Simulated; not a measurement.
# C₇H₁₁GeN: one molecule under many settings

Aim: run C₇H₁₁GeN under a spread of inputs, and see what each costs and gives.

Program: an electronic-structure code, Gaussian basis. Level of theory: the settings change from run to run. These are calculated values, not measurements.

**1. The geometry**

An earlier PBE0-D4 in a triple-zeta def2 set relaxation fixed the geometry.

SMILES `C[N]([GeH3])c1ccccc1`, 20 atoms, charge 0, spin multiplicity 1.

Atoms are counted from 1 here; the program's logs count them from 0.

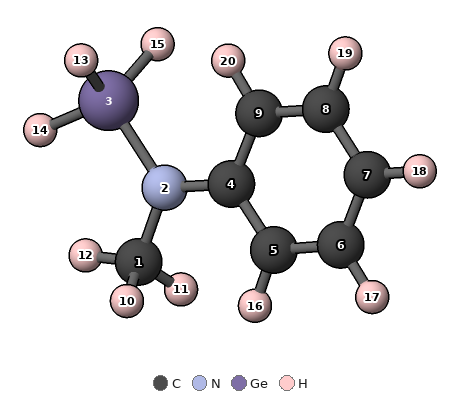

The structure; carbon dark grey, nitrogen light blue, germanium purple, hydrogen pink; atoms are numbered from 1 in the order of the file.

**2. RPA/6-31G***

Options: charge +1, multiplicity 2, atoms shaken by 0.15 Å.

The input, in.yaml:

```yaml
crystal:
  periodic: [false, false, false]
  atoms:
    - {symbol: C, position_ang: [0.938942, -0.201165, -2.105361]}
    - {symbol: N, position_ang: [1.084679, -0.493849, -0.888664]}
    - {symbol: Ge, position_ang: [2.395137, -1.405616, -0.105156]}
    - {symbol: C, position_ang: [-0.007825, 0.226460, 0.045373]}
    - {symbol: C, position_ang: [-0.797255, 1.037650, -0.533260]}
    - {symbol: C, position_ang: [-1.909688, 1.212246, 0.720361]}
    - {symbol: C, position_ang: [-1.986683, 1.153739, 1.892276]}
    - {symbol: C, position_ang: [-1.045852, 0.182409, 2.292166]}
    - {symbol: C, position_ang: [-0.115861, -0.235112, 1.336301]}
    - {symbol: H, position_ang: [0.659214, 0.713532, -2.379985]}
    - {symbol: H, position_ang: [-0.323370, -0.897933, -2.414150]}
    - {symbol: H, position_ang: [1.552399, -0.732199, -2.737090]}
    - {symbol: H, position_ang: [3.036077, -0.617172, 1.134577]}
    - {symbol: H, position_ang: [2.965929, -1.661086, -1.695649]}
    - {symbol: H, position_ang: [1.824982, -2.567643, 0.796845]}
    - {symbol: H, position_ang: [-1.323990, 0.941981, -1.759611]}
    - {symbol: H, position_ang: [-3.291881, 1.627057, -0.065898]}
    - {symbol: H, position_ang: [-2.756903, 1.490813, 2.467165]}
    - {symbol: H, position_ang: [-0.921328, 0.267969, 3.401193]}
    - {symbol: H, position_ang: [0.461865, -0.463226, 1.779110]}
basis:
  gaussian: {orbitals: "6-31G*"}
total_charge: 1
magnetization: {spin_polarized: true, initial_magnetization: 1}
hamiltonian: {xc: {name: r2SCAN}}
correlation: {method: rpa}
```

Started as:

```bash
$ dft run in.yaml --threads 4 --pin off --events-out ev --progress --plain --max-ram 46080MiB --backend cpu
```

What it wrote:

```text
Functional definition: r2SCAN
  name "r2SCAN"
  cite "Furness, Kaplan, Ning, Perdew & Sun, J. Phys. Chem. Lett. 11, 8208 (2020) doi:10.1021/acs.jpclett.0c02405"
  cite "Furness, Kaplan, Ning, Perdew & Sun, J. Phys. Chem. Lett. 11, 9248 (2020) doi:10.1021/acs.jpclett.0c03077"
  parent r2scan
  parameter k0 = 0.174
  parameter k1 = 0.065
  parameter a1 = 4.9479
  exchange = r2scan_x(k0 = k0, k1 = k1, a1 = a1)
  correlation = r2scan_c
1811 factors; integrals over basis functions are off by at most 9.4e-4 eV
mean field evaluation 1: about -65382.1761 eV, gradient 7.2e1 eV
mean field evaluation 2: about -65382.1764 eV, gradient 7.2e1 eV
mean field evaluation 4: about -65404.5749 eV, gradient 2.5e1 eV
mean field evaluation 8: about -65409.9618 eV, gradient 4.7e0 eV
mean field evaluation 16: about -65410.0972 eV, gradient 3.8e-2 eV
mean field evaluation 32: about -65410.0972 eV, gradient 1.4e-4 eV
mean field evaluation 64: about -65410.0964 eV, gradient 2.4e-1 eV
mean field evaluation 96: about -65403.8135 eV, gradient 2.4e1 eV
mean field -65410.09724036 eV, -2403.7767370269 hartree, gradient 6.9e-6 eV, S^2 0.772113; 8 other end points of the search recorded, 0 dependent functions left out
17 core orbitals not correlated: weight in the atoms' cores, before any rotation towards them, 1.000 or more for the frozen orbitals, at most 0.000 for the correlated occupied ones
reference -65308.48659973 eV, -2400.0426148577 hartree; 29, 28 occupied and 131, 132 virtual orbitals, 1811 factors
Total energy: -65362.49367131 eV, -2402.0273381311 hartree
```

It took 33 s on 4 threads of AMD EPYC 7R13, shared host; peak memory 0.83 GiB.

⟨S²⟩ 0.772.

**3. revPBE0/cc-pVTZ-DK**

This run has multiplicity 3, D3(BJ) with three-body dispersion, high accuracy.

The input, in.yaml:

```yaml
crystal:
  periodic: [false, false, false]
  atoms:
    - {symbol: C, position_ang: [0.695375, -0.256708, -2.248297]}
    - {symbol: N, position_ang: [0.839143, -0.451380, -0.825865]}
    - {symbol: Ge, position_ang: [2.290648, -1.386499, -0.166536]}
    - {symbol: C, position_ang: [-0.126275, 0.074112, 0.011549]}
    - {symbol: C, position_ang: [-1.229061, 0.782936, -0.486261]}
    - {symbol: C, position_ang: [-2.184943, 1.301186, 0.372632]}
    - {symbol: C, position_ang: [-2.083088, 1.136966, 1.743935]}
    - {symbol: C, position_ang: [-0.995640, 0.436920, 2.247732]}
    - {symbol: C, position_ang: [-0.035495, -0.085084, 1.402936]}
    - {symbol: H, position_ang: [0.689722, 0.807296, -2.515700]}
    - {symbol: H, position_ang: [-0.230811, -0.704368, -2.629656]}
    - {symbol: H, position_ang: [1.528993, -0.724999, -2.770935]}
    - {symbol: H, position_ang: [3.125928, -0.495801, 0.769932]}
    - {symbol: H, position_ang: [3.096468, -1.781417, -1.410319]}
    - {symbol: H, position_ang: [1.823541, -2.633213, 0.605219]}
    - {symbol: H, position_ang: [-1.345616, 0.933208, -1.550698]}
    - {symbol: H, position_ang: [-3.025084, 1.844141, -0.046664]}
    - {symbol: H, position_ang: [-2.834365, 1.545035, 2.408634]}
    - {symbol: H, position_ang: [-0.889843, 0.292746, 3.317286]}
    - {symbol: H, position_ang: [0.798903, -0.625677, 1.837276]}
basis:
  gaussian: {orbitals: cc-pVTZ-DK}
magnetization: {spin_polarized: true, initial_magnetization: 2}
hamiltonian: {xc: {name: revPBE0}, dispersion: d3bjatm}
accuracy: high
output: {forces: true}
```

Started as:

```bash
$ dft run in.yaml --threads 4 --pin off --events-out ev --progress --plain --max-ram 46080MiB --backend cuda --devices 0, --max-vram 37GiB
```

What it wrote, shortened:

```text
Functional definition: revPBE0
  name "revPBE0"
  cite "Zhang & Yang, Phys. Rev. Lett. 80, 890 (1998) doi:10.1103/PhysRevLett.80.890"
  cite "Adamo & Barone, J. Chem. Phys. 110, 6158 (1999) doi:10.1063/1.478522"
  cite "Perdew, Burke & Ernzerhof, Phys. Rev. Lett. 77, 3865 (1996) doi:10.1103/PhysRevLett.77.3865"
[...]
7980 factors; integrals over basis functions are off by at most 8.2e-8 eV
[...]
mean field -66035.05012657 eV, -2426.7433319868 hartree, gradient 3.0e-8 eV, S^2 2.036843; 4 other end points of the search recorded, 0 dependent functions left out
[...]
reference -66035.05013152 eV, -2426.7433321686 hartree; 47, 45 occupied and 390, 392 virtual orbitals, 7980 factors
Total energy: -66036.32530544 eV, -2426.7901939459 hartree
Relativity: scalar
Atom 0 at     0.695375    -0.256708    -2.248297 Å, force     0.144098    -0.058124    -0.400042 eV/Å
[...]
Atom 10 at    -0.230811    -0.704368    -2.629656 Å, force     0.028191     0.034927     0.145808 eV/Å
Atom 11 at     1.528993    -0.724999    -2.770935 Å, force    -0.002396    -0.001372     0.038568 eV/Å
Atom 12 at     3.125928    -0.495801     0.769932 Å, force    -0.077469    -0.077471    -0.151433 eV/Å
Atom 13 at     3.096468    -1.781417    -1.410319 Å, force    -0.102260     0.055917     0.075649 eV/Å
Atom 14 at     1.823541    -2.633213     0.605219 Å, force     0.043410     0.119704    -0.136083 eV/Å
Atom 15 at    -1.345616     0.933208    -1.550698 Å, force     0.006748    -0.006963     0.039704 eV/Å
Atom 16 at    -3.025084     1.844141    -0.046664 Å, force     0.086255    -0.052732     0.002075 eV/Å
Atom 17 at    -2.834365     1.545035     2.408634 Å, force     0.053601    -0.037410     0.067438 eV/Å
Atom 18 at    -0.889843     0.292746     3.317286 Å, force    -0.022769     0.016791    -0.038248 eV/Å
Atom 19 at     0.798903    -0.625677     1.837276 Å, force    -0.065269     0.040576    -0.005978 eV/Å
Dipole moment:     0.501622    -0.278015    -0.368626 e Å
```

Run time: 19 s. Hardware: 1 × H100 (card shared with other runs) with 4 threads of AMD EPYC 7R13, shared host; peak host memory 2 GiB.

Largest force 4.109 eV/Å, dipole 3.27 D, ⟨S²⟩ 2.037.

**4. B97M-V/cc-pVDZ**

Set apart from the defaults: atoms shaken by 0.15 Å, finite nuclei, relativity set to none.

The input, in.yaml:

```yaml
crystal:
  periodic: [false, false, false]
  atoms:
    - {symbol: C, position_ang: [0.670431, -0.200335, -2.086414]}
    - {symbol: N, position_ang: [1.206763, -0.369755, -0.933529]}
    - {symbol: Ge, position_ang: [1.990920, -1.246999, 0.249413]}
    - {symbol: C, position_ang: [0.029803, -0.077490, -0.062064]}
    - {symbol: C, position_ang: [-1.230110, 0.627527, -0.637205]}
    - {symbol: C, position_ang: [-2.175627, 1.596317, 0.217491]}
    - {symbol: C, position_ang: [-2.240182, 1.176881, 1.539409]}
    - {symbol: C, position_ang: [-0.952617, 0.547600, 2.138557]}
    - {symbol: C, position_ang: [0.002812, -0.228730, 1.095278]}
    - {symbol: H, position_ang: [0.642022, 0.844792, -2.503043]}
    - {symbol: H, position_ang: [-0.168094, -0.654948, -2.349801]}
    - {symbol: H, position_ang: [1.438673, -0.858288, -2.967635]}
    - {symbol: H, position_ang: [2.881537, -0.717473, 0.696795]}
    - {symbol: H, position_ang: [2.834175, -1.788601, -1.494406]}
    - {symbol: H, position_ang: [1.768362, -2.653444, 0.665842]}
    - {symbol: H, position_ang: [-1.215555, 1.028436, -1.623210]}
    - {symbol: H, position_ang: [-2.791832, 1.810111, 0.035453]}
    - {symbol: H, position_ang: [-2.873530, 1.463268, 2.184649]}
    - {symbol: H, position_ang: [-0.879633, 0.353451, 3.179146]}
    - {symbol: H, position_ang: [1.064914, -0.635141, 2.161425]}
basis:
  gaussian: {orbitals: cc-pVDZ, nuclear_model: gaussian}
hamiltonian: {xc: {name: B97M-V}, pseudopotentials: {relativity: none}}
```

Started as:

```bash
$ dft run in.yaml --threads 4 --pin off --events-out ev --progress --plain --max-ram 46080MiB --backend cpu
```

What it wrote, shortened:

```text
Functional definition: B97M-V
  name "B97M-V"
  cite "Mardirossian & Head-Gordon, J. Chem. Phys. 142, 074111 (2015) doi:10.1063/1.4907719"
  cite "Becke, J. Chem. Phys. 107, 8554 (1997) doi:10.1063/1.475007"
  cite "Vydrov & Van Voorhis, J. Chem. Phys. 133, 244103 (2010) doi:10.1063/1.3521275"
  # Of w^i u^j: cxij and so on, Table III.
[...]
  gx(w, u) = cx00 + cx01*u + cx02*u^2 + (cx10 + cx11*u)*w
  gss(w, u) = css00 + css02*u^2 + css10*w + (css32*w^3 + css42*w^4)*u^2
  gos(w, u) = cos00 + cos01*u + cos03*u^3 + cos10*w + cos32*w^3*u^2
[...]
      + integral(e_c_pw_mod_opposite_spin*gos(b97_w_opposite, b97_u_opposite)) + vv10(b, c)
2471 factors; their error is unknown
[...]
mean field -65411.79980974 eV, -2403.8393052978 hartree, gradient 6.0e-5 eV, S^2 0.000000; 0 other end points of the search recorded, 0 dependent functions left out
reference -65411.79987734 eV, -2403.8393077818 hartree; 46, 46 occupied and 148, 148 virtual orbitals, 2471 factors
Total energy: -65411.79987734 eV, -2403.8393077818 hartree
```

Run time: 12 s. Hardware: 4 threads of AMD EPYC 7R13, shared host; peak memory 0.55 GiB.

**5. wPBEh/cc-pVTZ**

Set apart from the defaults: atoms shaken by 0.08 Å.

The input, in.yaml:

```yaml
crystal:
  periodic: [false, false, false]
  atoms:
    - {symbol: C, position_ang: [0.649659, -0.173212, -2.366233]}
    - {symbol: N, position_ang: [0.842788, -0.378166, -0.831836]}
    - {symbol: Ge, position_ang: [2.404239, -1.298206, -0.294804]}
    - {symbol: C, position_ang: [-0.117435, 0.328318, 0.054386]}
    - {symbol: C, position_ang: [-1.194437, 0.834410, -0.443153]}
    - {symbol: C, position_ang: [-2.004984, 1.369161, 0.317842]}
    - {symbol: C, position_ang: [-2.163105, 1.066925, 1.802496]}
    - {symbol: C, position_ang: [-0.948659, 0.452207, 2.302618]}
    - {symbol: C, position_ang: [-0.166302, -0.141897, 1.460732]}
    - {symbol: H, position_ang: [0.698193, 0.794008, -2.578861]}
    - {symbol: H, position_ang: [-0.294910, -0.664195, -2.597462]}
    - {symbol: H, position_ang: [1.403829, -0.893166, -2.864080]}
    - {symbol: H, position_ang: [3.090165, -0.576174, 0.704496]}
    - {symbol: H, position_ang: [3.097346, -1.737750, -1.296640]}
    - {symbol: H, position_ang: [1.757396, -2.563342, 0.756822]}
    - {symbol: H, position_ang: [-1.362008, 0.947137, -1.691485]}
    - {symbol: H, position_ang: [-2.971402, 1.834343, 0.009232]}
    - {symbol: H, position_ang: [-3.003115, 1.606232, 2.384285]}
    - {symbol: H, position_ang: [-0.887438, 0.300486, 3.271416]}
    - {symbol: H, position_ang: [0.824397, -0.582424, 1.915000]}
basis:
  gaussian: {orbitals: cc-pVTZ}
hamiltonian: {xc: {name: wPBEh}}
output: {forces: true}
```

Started as:

```bash
$ dft run in.yaml --threads 4 --pin off --events-out ev --progress --plain --max-ram 46080MiB --backend cuda --devices 0, --max-vram 37GiB
```

What it wrote, shortened:

```text
Functional definition: wPBEh
  name "wPBEh"
  cite "Heyd, Scuseria & Ernzerhof, J. Chem. Phys. 118, 8207 (2003) doi:10.1063/1.1564060"
  cite "Krukau, Vydrov, Izmaylov & Scuseria, J. Chem. Phys. 125, 224106 (2006) doi:10.1063/1.2404663"
  cite "Heyd & Scuseria, J. Chem. Phys. 120, 7274 (2004) doi:10.1063/1.1668634"
  cite "Ernzerhof & Perdew, J. Chem. Phys. 109, 3313 (1998) doi:10.1063/1.476928"
  cite "Perdew, Burke & Ernzerhof, Phys. Rev. Lett. 77, 3865 (1996) doi:10.1103/PhysRevLett.77.3865"
  parent pbe
[...]
2463 factors; their error is unknown
168 factors; integrals over basis functions are off by at most 3.4e-7 eV
[...]
mean field -65427.60909009 eV, -2404.4202856344 hartree, gradient 2.2e-5 eV, S^2 0.000000; 0 other end points of the search recorded, 0 dependent functions left out
[...]
Atom 10 at    -0.294910    -0.664195    -2.597462 Å, force    -0.291643     0.496946    -0.303806 eV/Å
Atom 11 at     1.403829    -0.893166    -2.864080 Å, force    -0.801272     1.732386     0.567870 eV/Å
Atom 12 at     3.090165    -0.576174     0.704496 Å, force     1.562275     1.668089     1.703339 eV/Å
Atom 13 at     3.097346    -1.737750    -1.296640 Å, force     3.460545    -2.232750    -5.449685 eV/Å
Atom 14 at     1.757396    -2.563342     0.756822 Å, force     0.923745     1.254988    -1.560910 eV/Å
Atom 15 at    -1.362008     0.947137    -1.691485 Å, force     0.656752    -0.190250     3.673553 eV/Å
Atom 16 at    -2.971402     1.834343     0.009232 Å, force     1.065648    -0.130537    -0.446610 eV/Å
Atom 17 at    -3.003115     1.606232     2.384285 Å, force     1.758118    -1.142897    -0.886885 eV/Å
Atom 18 at    -0.887438     0.300486     3.271416 Å, force     0.490313    -0.841447     4.728430 eV/Å
Atom 19 at     0.824397    -0.582424     1.915000 Å, force    -2.054075     0.477948    -1.185126 eV/Å
Dipole moment:     0.291766     0.027404    -0.399109 e Å
```

Wall time 3.2 s (1 × H100 (card shared with other runs) with 4 threads of AMD EPYC 7R13, shared host); peak host memory 1.1 GiB.

Largest force 15.108 eV/Å, dipole 2.38 D.

**6. wB97X/ANO-RCC-VTZP**

This run has coordinates scaled by 1.25, density fitting with cc-pVTZ-jkfit.

The input, in.yaml:

```yaml
crystal:
  periodic: [false, false, false]
  atoms:
    - {symbol: C, position_ang: [0.869219, -0.320886, -2.810371]}
    - {symbol: N, position_ang: [1.048928, -0.564225, -1.032332]}
    - {symbol: Ge, position_ang: [2.863310, -1.733123, -0.208170]}
    - {symbol: C, position_ang: [-0.157844, 0.092640, 0.014437]}
    - {symbol: C, position_ang: [-1.536326, 0.978671, -0.607826]}
    - {symbol: C, position_ang: [-2.731178, 1.626482, 0.465790]}
    - {symbol: C, position_ang: [-2.603860, 1.421207, 2.179919]}
    - {symbol: C, position_ang: [-1.244550, 0.546150, 2.809665]}
    - {symbol: C, position_ang: [-0.044369, -0.106354, 1.753670]}
    - {symbol: H, position_ang: [0.862153, 1.009121, -3.144625]}
    - {symbol: H, position_ang: [-0.288514, -0.880460, -3.287070]}
    - {symbol: H, position_ang: [1.911242, -0.906248, -3.463668]}
    - {symbol: H, position_ang: [3.907410, -0.619752, 0.962415]}
    - {symbol: H, position_ang: [3.870585, -2.226771, -1.762899]}
    - {symbol: H, position_ang: [2.279426, -3.291516, 0.756524]}
    - {symbol: H, position_ang: [-1.682020, 1.166510, -1.938372]}
    - {symbol: H, position_ang: [-3.781355, 2.305176, -0.058330]}
    - {symbol: H, position_ang: [-3.542956, 1.931294, 3.010792]}
    - {symbol: H, position_ang: [-1.112304, 0.365933, 4.146607]}
    - {symbol: H, position_ang: [0.998629, -0.782097, 2.296595]}
basis:
  gaussian: {orbitals: ANO-RCC-VTZP, fitting: {mean_field: cc-pVTZ-jkfit}}
hamiltonian: {xc: {name: wB97X}}
```

Same command.

What it wrote, shortened:

```text
Functional definition: wB97X
  name "wB97X"
  cite "Chai & Head-Gordon, J. Chem. Phys. 128, 084106 (2008) doi:10.1063/1.2834918"
  cite "Becke, J. Chem. Phys. 107, 8554 (1997) doi:10.1063/1.475007"
[...]
  # The coefficients of nought are those of the uniform gas.
[...]
      + exact_x_lr(omega)
[...]
      + integral(e_c_pw_opposite_spin*poly(b97_u_opposite, 1, cos1, cos2, cos3, cos4))
1169 factors; integrals over basis functions are off by at most 5.1e-1 eV
1169 factors; integrals over basis functions are off by at most 1.7e-3 eV
[...]
mean field -66022.49936576 eV, -2426.2821000343 hartree, gradient 4.0e-5 eV, S^2 0.000000; 0 other end points of the search recorded, 0 dependent functions left out
reference -66022.49927737 eV, -2426.2820967860 hartree; 46, 46 occupied and 391, 391 virtual orbitals, 1169 factors
Total energy: -66022.49927737 eV, -2426.2820967860 hartree
Relativity: scalar
```

It took 9 s on 1 × H100 (card shared with other runs) with 4 threads of AMD EPYC 7R13, shared host; peak host memory 1 GiB.

**7. LC-wPBE/def2-TZVPP**

Options: the search for lower states set to light.

The input, in.yaml:

```yaml
crystal:
  periodic: [false, false, false]
  atoms:
    - {symbol: C, position_ang: [0.695375, -0.256708, -2.248297]}
    - {symbol: N, position_ang: [0.839143, -0.451380, -0.825865]}
    - {symbol: Ge, position_ang: [2.290648, -1.386499, -0.166536]}
    - {symbol: C, position_ang: [-0.126275, 0.074112, 0.011549]}
    - {symbol: C, position_ang: [-1.229061, 0.782936, -0.486261]}
    - {symbol: C, position_ang: [-2.184943, 1.301186, 0.372632]}
    - {symbol: C, position_ang: [-2.083088, 1.136966, 1.743935]}
    - {symbol: C, position_ang: [-0.995640, 0.436920, 2.247732]}
    - {symbol: C, position_ang: [-0.035495, -0.085084, 1.402936]}
    - {symbol: H, position_ang: [0.689722, 0.807296, -2.515700]}
    - {symbol: H, position_ang: [-0.230811, -0.704368, -2.629656]}
    - {symbol: H, position_ang: [1.528993, -0.724999, -2.770935]}
    - {symbol: H, position_ang: [3.125928, -0.495801, 0.769932]}
    - {symbol: H, position_ang: [3.096468, -1.781417, -1.410319]}
    - {symbol: H, position_ang: [1.823541, -2.633213, 0.605219]}
    - {symbol: H, position_ang: [-1.345616, 0.933208, -1.550698]}
    - {symbol: H, position_ang: [-3.025084, 1.844141, -0.046664]}
    - {symbol: H, position_ang: [-2.834365, 1.545035, 2.408634]}
    - {symbol: H, position_ang: [-0.889843, 0.292746, 3.317286]}
    - {symbol: H, position_ang: [0.798903, -0.625677, 1.837276]}
basis:
  gaussian: {orbitals: def2-TZVPP}
hamiltonian: {xc: {name: LC-wPBE}}
scf: {lower_state_search: light}
output: {forces: true}
```

The command is unchanged.

What it wrote, shortened:

```text
Functional definition: LC-wPBE
  name "LC-wPBE"
  cite "Vydrov & Scuseria, J. Chem. Phys. 125, 234109 (2006) doi:10.1063/1.2409292"
  cite "Heyd & Scuseria, J. Chem. Phys. 120, 7274 (2004) doi:10.1063/1.1668634"
  cite "Ernzerhof & Perdew, J. Chem. Phys. 109, 3313 (1998) doi:10.1063/1.476928"
  cite "Perdew, Burke & Ernzerhof, Phys. Rev. Lett. 77, 3865 (1996) doi:10.1103/PhysRevLett.77.3865"
  parent pbe
[...]
2422 factors; their error is unknown
732 factors; integrals over basis functions are off by at most 1.9e-5 eV
[...]
mean field -65435.99836443 eV, -2404.7285857800 hartree, gradient 7.8e-5 eV, S^2 0.000000; 0 other end points of the search recorded, 0 dependent functions left out
[...]
reference -65435.99836444 eV, -2404.7285857804 hartree; 46, 46 occupied and 404, 404 virtual orbitals, 2422 factors
Total energy: -65435.99836444 eV, -2404.7285857804 hartree
[...]
Atom 10 at    -0.230811    -0.704368    -2.629656 Å, force     0.080246     0.026870     0.033890 eV/Å
Atom 11 at     1.528993    -0.724999    -2.770935 Å, force    -0.049620     0.028989     0.019574 eV/Å
Atom 12 at     3.125928    -0.495801     0.769932 Å, force    -0.106424    -0.112683    -0.123911 eV/Å
Atom 13 at     3.096468    -1.781417    -1.410319 Å, force    -0.088089     0.040739     0.159806 eV/Å
Atom 14 at     1.823541    -2.633213     0.605219 Å, force     0.059330     0.159308    -0.102717 eV/Å
Atom 15 at    -1.345616     0.933208    -1.550698 Å, force    -0.002124    -0.001121     0.034501 eV/Å
Atom 16 at    -3.025084     1.844141    -0.046664 Å, force     0.025294    -0.016626     0.017526 eV/Å
Atom 17 at    -2.834365     1.545035     2.408634 Å, force     0.021967    -0.011668    -0.020651 eV/Å
Atom 18 at    -0.889843     0.292746     3.317286 Å, force    -0.006798     0.006478    -0.032262 eV/Å
Atom 19 at     0.798903    -0.625677     1.837276 Å, force    -0.037271     0.023148    -0.009374 eV/Å
Dipole moment:     0.202793    -0.107497    -0.214754 e Å
```

Wall time 4.3 s (1 × H100 (card shared with other runs) with 4 threads of AMD EPYC 7R13, shared host); peak host memory 1.1 GiB.

Largest force 0.332 eV/Å, dipole 1.51 D.

[end of part 1 of 2]
